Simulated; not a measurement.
**BN: 6 runs along one coordinate**

System: BN (4 atoms in the cell).
Method: DFT LDA, scalar-relativistic, plane waves, PAW, no spin polarisation.

The 6 runs differ only in the geometry, by a strain of the cell at fixed fractional positions. Against run 3, the strain is εxx = η. The structure derives from a Materials Project entry.

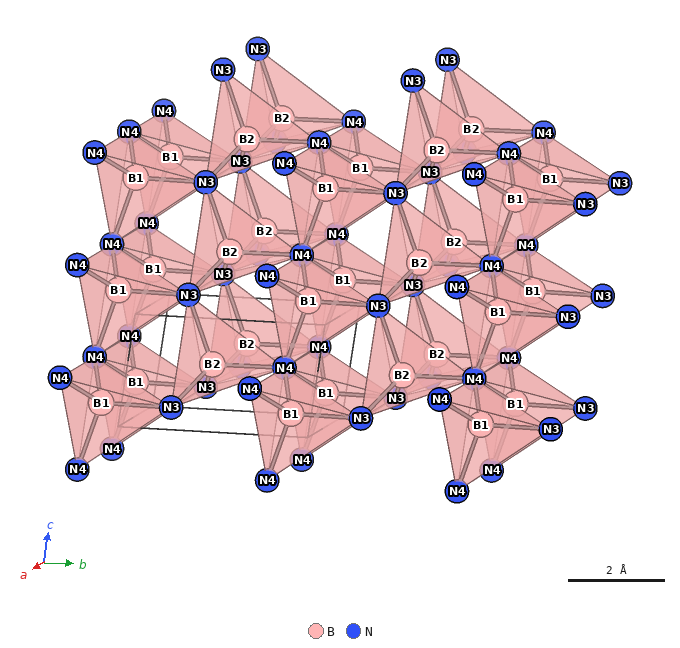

Figure 1. The structure of run 3 (polyhedral view of the cell of the calculation, set on other vectors, repeated 2 × 2 × 3, seen slightly off an axis; polyhedra are completed across the faces of the cell; atoms are numbered from 1 in the order of the input).

**Input of run 3**
```yaml
crystal:
  lattice:
    - [2.4645338988, 0.0, 0.0]
    - [-1.2322669494, 2.1852656546, 0.0]
    - [0.0, 0.0, 4.1752150364]
  atoms:
    - { symbol: B, position: [0.6513743757, 0.3333333333, 0.999708731] }
    - { symbol: B, position: [0.3486256243, 0.6666666667, 0.499708731] }
    - { symbol: "N", position: [0.6830339441, 0.3333333333, 0.625291269] }
    - { symbol: "N", position: [0.3169660559, 0.6666666667, 0.125291269] }
basis:
  ecutwfc: 520.0
kpoints:
  mp_grid: { grid: [12, 12, 6] }
hamiltonian:
  xc: lda
  pseudopotentials: { kind: paw }
scf:
  occupations: { method: gaussian, width: 0.05 }
output:
  forces: true
  stress: true
  eigenvalues: true
```

Command:
```bash
dft run input.yaml --threads 1 --pin off --max-ram 2048MiB --backend cpu --events-out ev --progress --plain --runs-dir out
```

Run 4 differs from it as follows:
```diff
-    - [2.4645338988, 0.0, 0.0]
-    - [-1.2322669494, 2.1852656546, 0.0]
+    - [2.5233274279, 0.0, 0.0]
+    - [-1.261663714, 2.1852656546, 0.0]
```

**Results, with one run withheld**

| run | strain parameter η (%) | free energy per atom, from the lowest run given (meV) | pressure (GPa) | gap on the mesh (eV) |
| --- | --- | --- | --- | --- |
| 1 | −4.7814 | 93.47 | 35.42 | 4.33 |
| 2 | −2.3958 | 33.55 | 21.80 | 4.56 |
| 3 | 0.0000 | 0.36 | 10.02 | 4.75 |
| 4 | 2.3856 | ? | ? | ? |
| 5 | 4.7712 | 0.00 | −8.73 | 4.90 |
| 6 | 9.5526 | 66.97 | −22.51 | 4.89 |

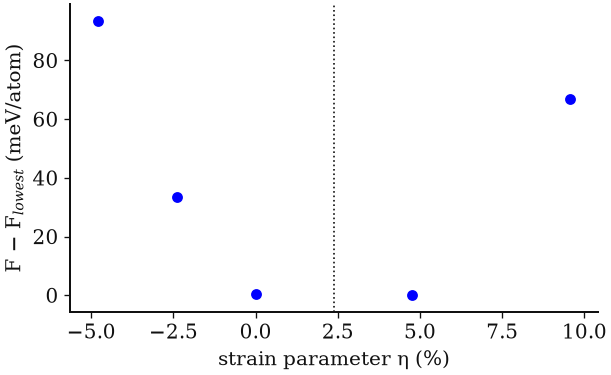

Figure 2. Free energy per atom of the runs given; the dotted line marks run 4.

Fit the runs given and predict run 4.

A cubic polynomial in the coordinate, fitted to the 5 runs given, misses them by at most 0.13 meV per atom. With x = η − 1.4293, it reads F = −8.373 − 3.2775 x + 1.8661 x² − 0.039515 x³ (meV per atom). At run 4 it gives −9.84 meV per atom, and the run itself gives −9.64. The fit has its minimum at η = 2.3334 %. The gap on the mesh lies between 4.33 eV (run 1) and 4.90 eV (run 5); run 4 has 4.86 eV. These are gaps of this functional on this mesh, which can miss the band edges; they aren't the measured gap.

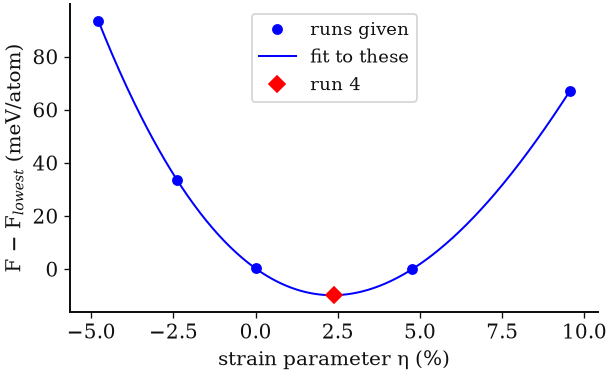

Figure 3. The fit and the withheld run.

**Output, shortened to warnings, some set-up lines, iterations and results (run 4)**
```
Basis set: ecut = 520 eV, 627 PW (Γ)
Symmetry: 2 space group operations
k-points: 296 of 864 (time reversal used)
Initial density: superposition of atomic densities (neutral atoms: chi_scale 0, normalization atom), corrected by the library's trained network
[...]
SCF iter   1: F=—  HF=-1052.855231 eV  |F-HF|=—  |Δ(HF+E_count)|=         —  Δρ=1.03e-2  dr2=1.85e-2  ethr=1.77e-3  ⟨swp⟩=5.8  Hψ=19523  notcnv=0
SCF iter   2: F=—  HF=-1052.849936 eV  |F-HF|=—  |Δ(HF+E_count)|=   5.29e-3  Δρ=4.08e-3  dr2=1.47e-3  ethr=1.15e-4  ⟨swp⟩=2.9  Hψ=9014  notcnv=0
SCF iter   3: F=—  HF=-1052.849482 eV  |F-HF|=—  |Δ(HF+E_count)|=   4.55e-4  Δρ=1.70e-3  dr2=1.96e-4  ethr=9.16e-6  ⟨swp⟩=2.2  Hψ=5619  notcnv=0
SCF iter   4: F=—  HF=-1052.849426 eV  |F-HF|=—  |Δ(HF+E_count)|=   5.56e-5  Δρ=2.36e-4  dr2=3.41e-6  ethr=1.23e-6  ⟨swp⟩=1.0  Hψ=3552  notcnv=0
SCF iter   5: F=—  HF=-1052.849426 eV  |F-HF|=—  |Δ(HF+E_count)|=   2.50e-7  Δρ=1.58e-5  dr2=1.97e-8  ethr=2.13e-8  ⟨swp⟩=2.2  Hψ=5897  notcnv=0
SCF iter   6: F=-1052.849426 eV  HF=-1052.849426 eV  |F-HF|=4.64e-11  |Δ(HF+E_count)|=   2.58e-9  Δρ=1.76e-6  dr2=1.60e-10  ethr=1.23e-10  ⟨swp⟩=1.5  Hψ=11571  notcnv=0
SCF 1 converged in 6 iterations: F = -1052.849426 eV  dr2 = 1.60e-10
SCF converged after 6 iterations
Free energy (F): -1052.849426 eV
Harris-Foulkes:  -1052.849426 eV  (|F-HF|=4.64e-11)
Internal energy: -1052.849426 eV  (E = F + TS)
E sigma→0 (E₀):  -1052.849426 eV
Fermi energy:    13.988252 eV
--- Per-component energies (eV) ---
  E_band       = 54.318151
  E_kinetic    = 373.181962
  E_local      = -349.706541  (includes V_loc(G=0)·N_el)
  E_nonlocal   = 117.889381
  E_hartree    = 96.688031
  E_xc         = -185.864222
  E_vxc        = -232.052620  (∫ρ·V_xc dr)
  E_paw        = -383.114510  (= ΣΔE_a)
  E_vpaw       = -48.370022  (= ΣTr[D̂ρ^β])
  E_aug_tail   = 0.000018  (compensation charges beyond the density's cutoff)
  E_ewald      = -722.175300
  E_core_change = 0.251757  (= ΣΔE_core)
  E_smearing   = -0.000000  (= −TS)
  E_closure    = -0.000000  (closes the sum)
  Σ components = -1052.849426   (vs F -1052.849426, Δ=0.00e0)
--- Forces (eV/Å), atoms counted from 1 ---
  atom   1  B      0.34769704    -0.00760227    -0.00155367
  atom   2  B     -0.34769704     0.00760227    -0.00155367
  atom   3  N     -0.48400651    -0.00898578     0.00155773
  atom   4  N      0.48400651     0.00898578     0.00155773
  max |Σ_I F_I| component: 8.13e-6 eV/Å
--- Stress (GPa, compression-positive) ---
       -0.405699       1.380598       0.000000
        1.380598       0.121550      -0.000000
        0.000000      -0.000000       0.071279
  P = ⅓ Tr σ = -0.0710 GPa (-0.710 kbar)
```

Time and hardware: 6 timed runs behind this (LDA single point; inputs of 4 atoms) took 15 to 18 s of wall time each (median 16 s), on one thread of Arm Neoverse N1. The hosts were shared, so the times are rough. The program was a development build.
